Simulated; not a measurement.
Single-point calculation, with input and output: CoO

- system: CoO (2 atoms in the cell)
- method: DFT PBE+U, scalar-relativistic, plane waves, PAW, Ueff = 3.32 eV on Co d, spin-polarised

The structure derives from an entry of the Crystallography Open Database. Figures and captions count atoms from 1; the log counts them from 0 in places.

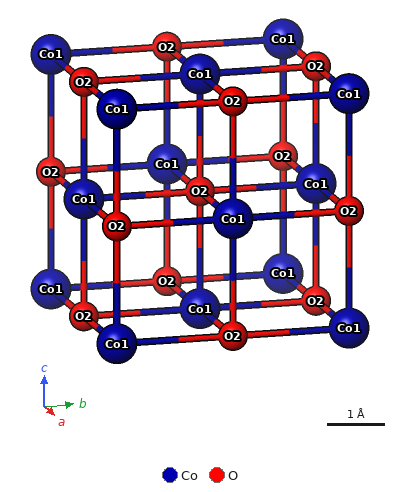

**Figure 1.** The structure as given in the input (ball-and-stick view of the cell 4 times as large as that of the calculation, set on its symmetry axes, seen slightly off an axis; atoms are numbered from 1 in the order of the input). An atom can appear more than once, as a periodic image. Near neighbours in the periodic cell (some may lie outside the picture): Co has 6 O at 2.13 Å; O has 6 Co at 2.13 Å.

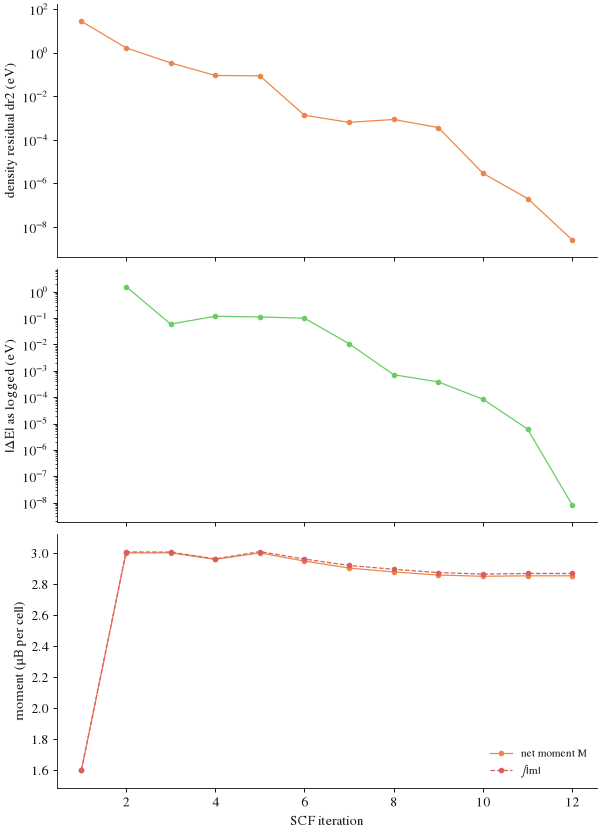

**Figure 2.** Convergence of the self-consistent field: density residual dr2, size of the energy change and magnetic moment against the SCF iteration. The residual falls almost steadily, with no more than small rises. The net moment goes from 1.6 to 2.9 μB per cell.

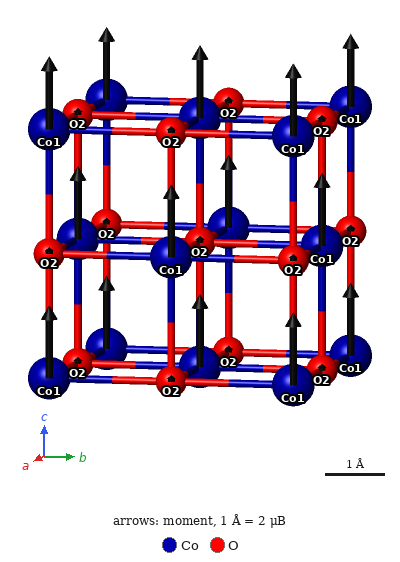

**Figure 3.** Magnetic moments of the sites as black arrows (ball-and-stick view of the cell 4 times as large as that of the calculation, set on its symmetry axes, seen slightly off an axis; atoms are numbered from 1 in the order of the input); small moments hardly show. The run is collinear, so the axis drawn is arbitrary. Site moments: Co1 (2.50 μB); O2 (0.23 μB). They are counted near the atoms and needn't add up to the moment of the cell.

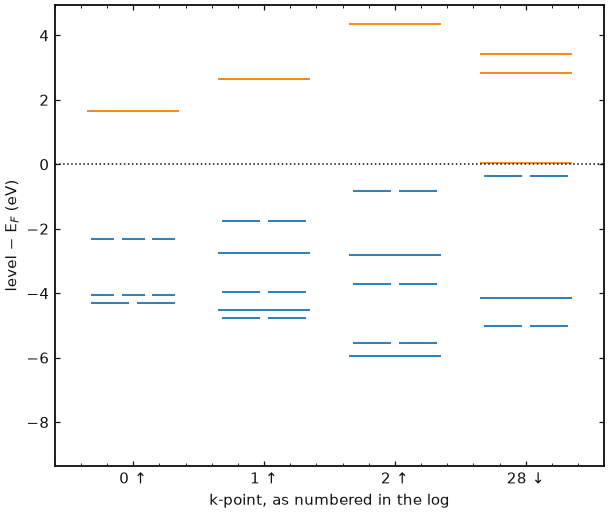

**Figure 4.** Kohn–Sham levels near the Fermi level (dotted) at the few k-points that the log prints; levels within 0.02 eV of each other stand side by side. The system is metallic on the full mesh.

The input that produced these results follows, with the program's output.

### Input
```yaml
crystal:
  lattice:
    - [0.0, 2.1315, 2.1315]
    - [2.1315, 0.0, 2.1315]
    - [2.1315, 2.1315, 0.0]
  atoms:
    - { symbol: Co, position: [0.0, 0.0, 0.0], spin: 3.0 }
    - { symbol: O, position: [0.5, 0.5, 0.5] }
basis:
  ecutwfc: 420
kpoints:
  mp_grid: { grid: [8, 8, 8] }
hamiltonian:
  xc: pbe
  hubbard: { sites: [{ species: Co, l: d, u_eff: 3.32 }] }
scf:
  occupations: { method: gaussian, width: 0.1 }
  lower_state_search: "off"
output:
  forces: true
  stress: true
  eigenvalues: true
  populations: true
magnetization:
  spin_polarized: true
```

Run as:
```bash
dft run input.yaml --threads 2 --pin off --max-ram 5120MiB --backend cpu --events-out ev --progress --plain --runs-dir out
```

### What the program printed
```
Co: projections on atomic orbitals take those of the free atom [Ne] 3s2 3p6 3d7 4s2, of charge +0.00 (hamiltonian.pseudopotentials.projection_atoms); the dataset's partial waves leave at most 1.4e-6 of an orbital's norm unspanned inside its sphere
O: projections on atomic orbitals take those of the free atom [He] 2s2 2p4, of charge +0.00 (hamiltonian.pseudopotentials.projection_atoms); the dataset's partial waves leave at most 1.9e-8 of an orbital's norm unspanned inside its sphere
Engine: dft, x86_64-unknown-linux-gnu
Pseudopotentials: kind: paw
Pseudopotential: Co, paw, valence charge 17, recommended cutoff 420 eV (normal), Co.paw
Pseudopotential: O, paw, valence charge 6, recommended cutoff 420 eV (normal), O.paw
Functional definition: PBE
  parameter kappa = 0.804
  parameter beta = 0.06672455060314922
  exchange = pbe_x(kappa = kappa, mu = beta*pi^2/3)
  correlation = pbe_c(beta = beta)
Crystal: 2 atoms, lattice volume = 19.368 Å³
Basis set: ecut = 420 eV, 339 PW (Γ), exchange–correlation on 48×48×48 points (8 copies of the dense FFT grid, shifted against one another)
Bands: 17, of which v1, the nominal top of the filled ones, is band 12 counted from 1 (11 counted from 0)
Symmetry: 48 space group operations
Space group: Fm-3m (ITA 225), of the structure as read, at distance tolerance 2.7e-5 Å
Magnetic group: BNS 225.116 (UNI 1618), of the structure as read, at distance tolerance 2.7e-5 Å
k-points: 29 of 512
Non-local potential: Co, projectors of the file, l = 0: 3, l = 1: 2, l = 2: 3, l = 3: 1
Non-local potential: O, projectors of the file, l = 0: 2, l = 1: 2, l = 2: 1
PAW form: soft (Blöchl's): semilocal exchange-correlation on the pseudo side does not see the compensation charge
PAW one-centre angular grid: Co, 590 points (default); XC on 64 Gauss nodes
PAW one-centre angular grid: O, 110 points (default); XC on 64 Gauss nodes
Initial density: superposition of atomic densities (chi_scale 0.1, normalization cell, long waves kept (reshape's long-wave potential 0.00 eV rms))
Starting moments: Σ|m| = 3 μB on 1 of 2 sites
Initial wavefunctions: pseudopotential atomic-orbital guess
Functional: x = pbe(κ = 0.804, μ = 0.2195149727645171), c = pbe(β = 0.06672455060314922)
SCF iter   1: F=—  HF=-5691.889092 eV  |F-HF|=—  |Δ(HF+E_count)|=         —  Δρ=3.45e-1 (↑9.74e-2 ↓3.45e-1)  dr2=2.70e1  dr2_m=3.75e0  M=1.599 μB ∫|m|=1.599 μB  β_m=0.30  ethr=3.10e-3  ⟨swp⟩=5.2  Hψ=4190  notcnv=0
preconditioner: auto → none  [metal: Δε(μ)=0.019 eV  Ē_g=14.618 eV  σ=0.100 eV  W_gap=0.11  n_scr=8 (ndim 8)  ℏωp=32.7 eV  f_vac=0.000  D(μ)=4.10/eV (n_scr^D=64)  sad-step TF]
SCF iter   2: F=—  HF=-5690.300226 eV  |F-HF|=—  |Δ(HF+E_count)|=    1.59e0  Δρ=7.25e-2 (↑7.13e-2 ↓7.25e-2)  dr2=1.66e0  dr2_m=1.27e-1  M=3.000 μB ∫|m|=3.006 μB  β_m=0.30  ethr=3.10e-3  ⟨swp⟩=3.0  Hψ=2638  notcnv=0  defer=41
SCF iter   3: F=—  HF=-5690.240638 eV  |F-HF|=—  |Δ(HF+E_count)|=   5.96e-2  Δρ=4.09e-2 (↑3.84e-2 ↓4.09e-2)  dr2=3.37e-1  dr2_m=7.80e-2  M=3.000 μB ∫|m|=3.005 μB  β_m=0.30  ethr=3.10e-3  ⟨swp⟩=2.1  Hψ=1966  notcnv=0  defer=33
Mixer restart at iter 3: flushing history
spin-set hold released at iteration 3 (the charge has settled, or the pull on large starting moments outlasts its swing): the magnetisation degrees of freedom join the quasi-Newton model from the next iteration; the mixer history was flushed
SCF iter   4: F=—  HF=-5690.358494 eV  |F-HF|=—  |Δ(HF+E_count)|=   1.18e-1  Δρ=3.18e-2 (↑1.40e-2 ↓3.18e-2)  dr2=8.94e-2  dr2_m=6.05e-2  M=2.958 μB ∫|m|=2.961 μB  β_m=0.36  ethr=1.47e-3  ⟨swp⟩=2.4  Hψ=1976  notcnv=0  defer=37
SCF iter   5: F=—  HF=-5690.469924 eV  |F-HF|=—  |Δ(HF+E_count)|=   1.11e-1  Δρ=2.24e-2 (↑1.70e-2 ↓2.24e-2)  dr2=8.60e-2  dr2_m=2.26e-2  M=3.000 μB ∫|m|=3.008 μB  β_m=0.39  ethr=3.89e-4  ⟨swp⟩=2.2  Hψ=1614  notcnv=0  defer=37
SCF iter   6: F=—  HF=-5690.569379 eV  |F-HF|=—  |Δ(HF+E_count)|=   9.95e-2  Δρ=4.64e-3 (↑3.03e-3 ↓4.64e-3)  dr2=1.34e-3  dr2_m=1.35e-3  M=2.947 μB ∫|m|=2.960 μB  β_m=0.55  ethr=3.74e-4  ⟨swp⟩=2.2  Hψ=1933  notcnv=0  defer=40
SCF iter   7: F=—  HF=-5690.580106 eV  |F-HF|=—  |Δ(HF+E_count)|=   1.07e-2  Δρ=3.98e-3 (↑3.42e-3 ↓3.98e-3)  dr2=6.34e-4  dr2_m=2.19e-3  M=2.902 μB ∫|m|=2.919 μB  β_m=0.78  ethr=5.84e-6  ⟨swp⟩=2.0  Hψ=1717  notcnv=0  defer=40
SCF iter   8: F=—  HF=-5690.580817 eV  |F-HF|=—  |Δ(HF+E_count)|=   7.11e-4  Δρ=3.57e-3 (↑2.04e-3 ↓3.57e-3)  dr2=8.60e-4  dr2_m=1.25e-3  M=2.877 μB ∫|m|=2.894 μB  β_m=0.89  ethr=2.76e-6  ⟨swp⟩=2.0  Hψ=1351  notcnv=0  defer=40
SCF iter   9: F=—  HF=-5690.581197 eV  |F-HF|=—  |Δ(HF+E_count)|=   3.80e-4  Δρ=1.66e-3 (↑1.66e-3 ↓9.34e-4)  dr2=3.65e-4  dr2_m=2.09e-4  M=2.857 μB ∫|m|=2.873 μB  β_m=0.68  ethr=2.76e-6  ⟨swp⟩=2.5  Hψ=1647  notcnv=0  defer=40
SCF iter  10: F=—  HF=-5690.581113 eV  |F-HF|=—  |Δ(HF+E_count)|=   8.36e-5  Δρ=2.37e-4 (↑2.00e-4 ↓2.37e-4)  dr2=2.93e-6  dr2_m=4.62e-6  M=2.849 μB ∫|m|=2.863 μB  β_m=0.84  ethr=1.58e-6  ⟨swp⟩=2.2  Hψ=1334  notcnv=0  defer=40
SCF iter  11: F=—  HF=-5690.581119 eV  |F-HF|=—  |Δ(HF+E_count)|=   6.18e-6  Δρ=3.90e-5 (↑3.90e-5 ↓3.32e-5)  dr2=2.04e-7  dr2_m=1.53e-7  M=2.852 μB ∫|m|=2.867 μB  β_m=0.92  ethr=1.27e-8  ⟨swp⟩=2.0  Hψ=1575  notcnv=0  defer=40
SCF iter  12: F=-5690.581119 eV  HF=-5690.581119 eV  |F-HF|=1.65e-9  |Δ(HF+E_count)|=   8.11e-9  Δρ=6.96e-6 (↑3.93e-6 ↓6.96e-6)  dr2=2.61e-9  dr2_m=3.42e-9  M=2.852 μB ∫|m|=2.867 μB  ethr=4.35e-10  ⟨swp⟩=6.8  Hψ=4098  notcnv=0
SCF 1 converged in 12 iterations: F = -5690.581119 eV  dr2 = 2.61e-9
  greatest PAW one-centre occupation: 1.004 electrons in one spin orbital (limit 2), on the Co atom at site 0 (counted from 0), in its partial waves of l = 1
SCF converged after 12 iterations
Magnetization: 2.8523 μB (12.9261 up, 10.0739 down)
Absolute magnetization: 2.8670 μB (∫|ρ↑−ρ↓|, with the PAW one-centre terms)
Spin contamination: 0.0201 ħ² per cell (⟨S²⟩ above its minimum at these occupations)
Per-site moments (μB) at R_I (Å): [(2.501767896266546, 0.87924375), (0.22882095689758433, 0.87924375)]
Free energy (F): -5690.581119 eV
Harris-Foulkes:  -5690.581119 eV  (|F-HF|=1.65e-9)
Internal energy: -5690.554849 eV  (E = F + TS)
E sigma→0 (E₀):  -5690.567984 eV
Entropy (-TS):   -0.026270 eV (-13.135 meV/atom)
Fermi energy:    13.146591 eV
--- Per-component energies (eV) ---
  E_band       = -315.737651
  E_kinetic    = 617.305332
  E_local      = -3436.629191  (includes V_loc(G=0)·N_el)
  E_nonlocal   = 514.417297
  E_hartree    = 1410.532616
  E_xc         = -228.608450
  E_vxc        = -293.779176  (∫ρ·V_xc dr)
  E_hubbard    = 1.436410  (on-site DFT+U / exact-exchange correction)
  E_vhub       = -9.363859  (the Hubbard potential's part of the band-sum identity)
  E_paw        = -1676.946326  (= ΣΔE_a)
  E_vpaw       = -528.759032  (= ΣTr[D̂ρ^β])
  E_aug_tail   = 0.002530  (compensation charges beyond the density's cutoff)
  E_ewald      = -2892.065066
  E_smearing   = -0.026270  (= −TS)
  E_closure    = -0.000000  (closes the sum)
  Σ components = -5690.581119   (vs F -5690.581119, Δ=0.00e0)
--- Forces (eV/Å), atoms counted from 1 ---
  atom   1  Co    -0.00000000     0.00000000    -0.00000000
  atom   2  O      0.00000000    -0.00000000     0.00000000
  max |Σ_I F_I| component: 1.67e-29 eV/Å
--- Stress (GPa, compression-positive) ---
        0.711166       0.000000      -0.000000
        0.000000       0.711166       0.000000
        0.000000      -0.000000       0.711166
  P = ⅓ Tr σ = 0.7112 GPa (7.112 kbar)
--- Band table (eV; the first three rows and the last of 58) ---
  k-point 0 ↑: bands = ["-83.0954", "-46.3591", "-46.3591", "-46.3591", "-6.2607", "8.8413", "8.8413", "9.0934", "9.0934", "9.0934", "10.8338", "10.8338", "10.8338", "14.7848", "30.5724", "31.8391", "31.8391"]
  k-point 1 ↑: bands = ["-83.0950", "-46.3646", "-46.3599", "-46.3599", "-6.0995", "8.3623", "8.3623", "8.6157", "9.1708", "9.1708", "10.3786", "11.3974", "11.3974", "15.8056", "28.1040", "31.1825", "31.1825"]
  k-point 2 ↑: bands = ["-83.0940", "-46.3777", "-46.3616", "-46.3616", "-5.6819", "7.1961", "7.6004", "7.6004", "9.4217", "9.4217", "10.3174", "12.3188", "12.3188", "17.5033", "25.3156", "29.3138", "29.3138"]
  k-point 28 ↓: bands = ["-80.0035", "-43.3649", "-43.3649", "-43.3532", "-4.3933", "8.1183", "8.1183", "8.9891", "12.7722", "12.7722", "13.1807", "15.9794", "16.5707", "22.7729", "24.2713", "24.2713", "27.0386"]
Occupation matrices written to [file]
--- Löwdin populations: 2 sites ---
  site symbol       q [e]    m [muB]
     0     Co     15.8782     2.5576
     1      O      7.0005     0.2961
  spilling = 0.005276 (of n_electrons = 23.000000)
```

### File populations.tsv
```
# site	symbol	l	j	q_up	q_dn
# orbitals = lowdin
# n_electrons = 23.000000
# spilling = 0.005276
# projection_atom_Co: [Ne] 3s2 3p6 3d7 4s2
# projection_atom_O: [He] 2s2 2p4
0	Co	0_3S	-	0.996400	0.996552
0	Co	0_4S	-	0.256463	0.233527
0	Co	1_3P	-	2.999226	2.998742
0	Co	2_3D	-	4.965798	2.431465
1	O	0_2S	-	0.941115	0.903381
1	O	1_2P	-	2.707160	2.448825
```

### Results in brief

- outcome: converged
- space group (tolerance 0.01 Å): Fm-3m (225)
- electrons treated: 23
- free energy: −5690.5811 eV
- Fermi energy: 13.147 eV
- gap on the k-point mesh: none (metallic)
- net moment of the cell: 2.85 μB
- integrated absolute moment: 2.87 μB
- pressure: 0.71 GPa
- largest force (length of the vector): under 0.001 eV/Å
- hardware: 2 threads of Intel Xeon (Granite Rapids), 32 GiB of memory available, shared host
- wall time: 1 s (CPU time 1.8 s)
- peak memory: 0.34 GiB

### Remarks

The electronic state found may not be the lowest one.
